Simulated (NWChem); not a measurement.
**M06-2X/6-311+G(d,p) run of C3H3N (acrylonitrile)**

What is the vertical ionisation energy of C3H3N (acrylonitrile) at M06-2X/6-311+G**? 

Program for the calculation: NWChem 7.3.0.

4 further runs of the same task are left out: 4 set aside as unsound or not needed.

**Measured values to compare with.**

NIST CCCBDB quotes, for the gas: dipole moment 3.87 D.

The runs below are set against these values where they give the same quantity.

## 1. The molecule

C3H3N has 7 atoms, charge 0, and is taken as a singlet. SMILES: `C=CC#N`. The coordinates come from a PBE0-D4/def2-TZVP relaxation.

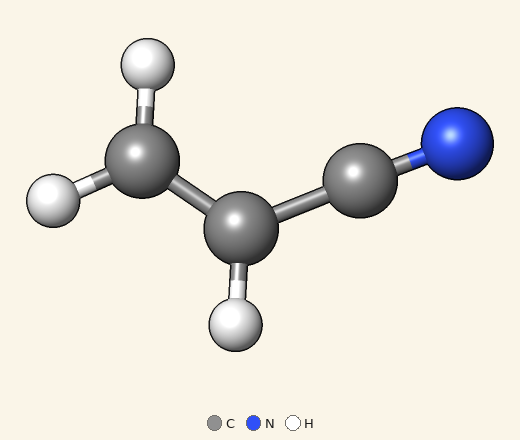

Viewed from a chosen angle; carbon grey, nitrogen blue, hydrogen white.

## 2. Energy and gradient at M06-2X/6-311+G(d,p)

run.py

```python
from ase import Atoms
from ase.calculators.nwchem import NWChem

atoms = Atoms('CCCNHHH', positions=[
    [-0.540840, 0.829550, -0.350560],
    [0.371580, 0.105220, 0.289410],
    [0.413320, -1.315880, 0.218830],
    [0.465120, -2.465750, 0.175380],
    [-1.304630, 0.366690, -0.963300],
    [-0.540500, 1.909410, -0.272510],
    [1.135950, 0.570750, 0.902750],
])

calc = NWChem(
    label='mymol',
    theory='dft',
    memory='2200 mb',
    basis='6-311+G**',
    basispar='spherical bse',
    dft={'xc': 'm06-2x', 'mult': '1', 'grid': 'fine', 'convergence': 'energy 1e-08', 'iterations': '100', 'mulliken': None},
)
atoms.calc = calc

forces = atoms.get_forces()
print(f"energy = {atoms.get_potential_energy():.6f} eV")
print("forces (eV/A):")
for s, f in zip(atoms.symbols, forces):
    print(f"{s:2s} {f[0]:10.5f} {f[1]:10.5f} {f[2]:10.5f}")
print("dipole (e A):", atoms.get_dipole_moment().round(4))
```

On the command line:

```bash
$ export ASE_NWCHEM_COMMAND="nwchem PREFIX.nwi > PREFIX.nwo"
$ python run.py
```

The log of the run:

```text
energy = -4647.789775 eV
forces (eV/A):
C    -0.06860    0.02540   -0.05024
C     0.08968    0.41698    0.09832
C     0.00936   -0.59932   -0.03630
N    -0.01640    0.19880    0.00190
H     0.00473   -0.00874    0.00309
H     0.00699   -0.01250    0.00422
H    -0.02571   -0.02057   -0.02098
dipole (e A): [-0.1018  0.836  -0.0171]
```

The calculator wrote mymol.nwi:

```
title "mymol"

permanent_dir mymol

scratch_dir mymol

start mymol

geometry units angstrom nocenter noautosym noautoz
  C  -5.4083999999999999e-01 8.2955000000000001e-01 -3.5055999999999998e-01
  C  3.7158000000000002e-01 1.0521999999999999e-01 2.8941000000000000e-01
  C  4.1332000000000002e-01 -1.3158799999999999e+00 2.1883000000000000e-01
  N  4.6511999999999998e-01 -2.4657499999999999e+00 1.7538000000000001e-01
  H  -1.3046300000000000e+00 3.6669000000000002e-01 -9.6330000000000005e-01
  H  -5.4049999999999998e-01 1.9094100000000001e+00 -2.7250999999999997e-01
  H  1.1359500000000000e+00 5.7074999999999998e-01 9.0275000000000005e-01
end

memory 2200 mb

basis spherical bse noprint
   * library 6-311+G**
end

dft
  xc m06-2x
  mult 1
  grid fine
  convergence energy 1e-08
  iterations 100
  mulliken
end

task dft gradient
```

mymol.nwo:

```text
Northwest Computational Chemistry Package (NWChem) 7.3.0
             --------------------------------------------------------

           Job information
           ---------------

    nwchem branch   = 7.3.0
    use scalapack   = T
    input           = mymol.nwi
    prefix          = mymol.
    data base       = mymol/mymol.db
    status          = startup
    nproc           =        1

           Memory information
           ------------------

    heap     =     72089600 doubles =      550.0 Mbytes
    stack    =     72089597 doubles =      550.0 Mbytes
    global   =    144179200 doubles =     1100.0 Mbytes (distinct from heap & stack)
    total    =    288358397 doubles =     2200.0 Mbytes
    verify   = yes
    hardfail = no

           Directory information
           ---------------------

  0 permanent = mymol
  0 scratch   = mymol

[... 99 lines left out ...]
  convergence criterion.
[... 17 lines left out ...]
          Convergence on gradient requested:  5.00D-04
[... 24 lines left out ...]
          Convergence aids based upon iterative change in
[... 28 lines left out ...]
 1-e energy   =    -404.972304
[... 43 lines left out ...]
         Total DFT energy =     -170.803125243721
[... 2 lines left out ...]
    Exchange-Corr. energy =      -24.142962786197
[... 816 lines left out ...]
          Convergence on energy requested:  1.00D-08
[... 22 lines left out ...]
          Spatial weights used:  Erf1
[... 4 lines left out ...]
          total energy or number of iterations.
[... 28 lines left out ...]
    atom               coordinates                        gradient
                 x          y          z           x          y          z
   1 C      -1.022039   1.567622  -0.662462    0.001334  -0.000494   0.000977
   2 C       0.702184   0.198837   0.546906   -0.001744  -0.008109  -0.001912
   3 C       0.781062  -2.486653   0.413529   -0.000182   0.011655   0.000706
   4 N       0.878949  -4.659592   0.331420    0.000319  -0.003866  -0.000037
   5 H      -2.465393   0.692944  -1.820373   -0.000092   0.000170  -0.000060
   6 H      -1.021397   3.608262  -0.514969   -0.000136   0.000243  -0.000082
   7 H       2.146634   1.078561   1.705950    0.000500   0.000400   0.000408

                 ----------------------------------------
                 |  Time  |  1-e(secs)   |  2-e(secs)   |
                 ----------------------------------------
                 |  CPU   |       0.01   |       3.48   |
                 ----------------------------------------
                 |  WALL  |       0.01   |       3.48   |
                 ----------------------------------------

 Task  times  cpu:       26.6s     wall:       26.6s
 Total times  cpu:       26.6s     wall:       26.6s
```

It took 28 s on 1 thread of AMD EPYC 7B13 (Zen 3), shared host; peak memory 0.12 GiB.

## 3. The doublet cation: the energy at UM06-2X/6-311+G(d,p)

c3h3n.nw

```
echo
start c3h3n
memory total 2200 mb
charge 1

geometry units angstroms noautosym nocenter noautoz
C    -0.540840    0.829550   -0.350560
C     0.371580    0.105220    0.289410
C     0.413320   -1.315880    0.218830
N     0.465120   -2.465750    0.175380
H    -1.304630    0.366690   -0.963300
H    -0.540500    1.909410   -0.272510
H     1.135950    0.570750    0.902750
end

basis "ao basis" spherical bse
* library 6-311+G**
end

dft
xc m06-2x
mult 2
grid fine
convergence energy 1e-08
iterations 100
mulliken
print low
end

task dft
```

On the command line:

```bash
$ nwchem c3h3n.nw > c3h3n.out
```

The log of the run:

```text
[...]
 d= 0,ls=0.0,diis     1   -170.2934887890 -2.61D+02  6.72D-03  1.89D-01     3.5
[...]
 d= 0,ls=0.0,diis    14   -170.3993589057 -6.44D-09  4.59D-07  1.15D-09    41.0
[...]
         Total DFT energy =     -170.399358905747
      One electron energy =     -400.265453780506
           Coulomb energy =      163.166169252142
    Exchange-Corr. energy =      -23.829451588955
 Nuclear repulsion energy =       90.529377211572
[...]
      Total Density - Mulliken Population Analysis
     ---------------------------------------------
    Atom       Charge   Shell Charges
 -----------   ------   -------------------------------------------------------
    1 C    6     6.18   1.11  0.89  0.61  0.81  1.40  0.54  0.66  0.06  0.06  0.04
    2 C    6     5.62   1.11  0.89  0.62  0.79  1.47  0.45  0.66 -0.40 -0.01  0.06
    3 C    6     6.04   1.11  0.88  0.65  0.79  1.39  0.31  0.53  0.14  0.20  0.06
    4 N    7     7.02   1.10  0.89  0.70  0.98  1.54  0.99  0.84  0.03 -0.10  0.04
    5 H    1     0.72   0.27  0.43  0.00  0.02
    6 H    1     0.72   0.27  0.43 -0.00  0.02
    7 H    1     0.70   0.26  0.43 -0.01  0.02
[...]
      <S2> =      0.7724 (Exact =     0.7500)
[...]
```

It took 42 s on 1 thread of AMD EPYC 7B13 (Zen 3), shared host; peak memory 0.11 GiB.

## 4. Results

At M06-2X/6-311+G**:

| quantity | value |
| --- | --- |
| singlet C3H3N: total energy | -170.80313 Eh |
| singlet C3H3N: dipole moment | 4.05 D |
| singlet C3H3N: HOMO energy | -9.70 eV |
| singlet C3H3N: LUMO energy | -0.87 eV |
| singlet C3H3N: HOMO–LUMO gap | 8.83 eV |
| singlet C3H3N: largest force on an atom | 0.600 eV/Å |
| doublet cation: total energy | -170.39936 Eh |
| doublet cation: ⟨S²⟩ | 0.772 |
| vertical ionisation energy (to the doublet cation) | 10.987 eV |

Removing an electron at fixed nuclei costs 10.99 eV (253 kcal/mol). The largest force (singlet C3H3N) is 0.60 eV/Å: the shape isn't a stationary point for this species at this level. The negative HOMO energy of the first species, 9.70 eV, lies 1.29 eV below that difference. At M06-2X/6-311+G**: Experiment gives 3.87 D for the dipole moment (NIST CCCBDB), so the computed value is 0.18 D (5 %) too high.
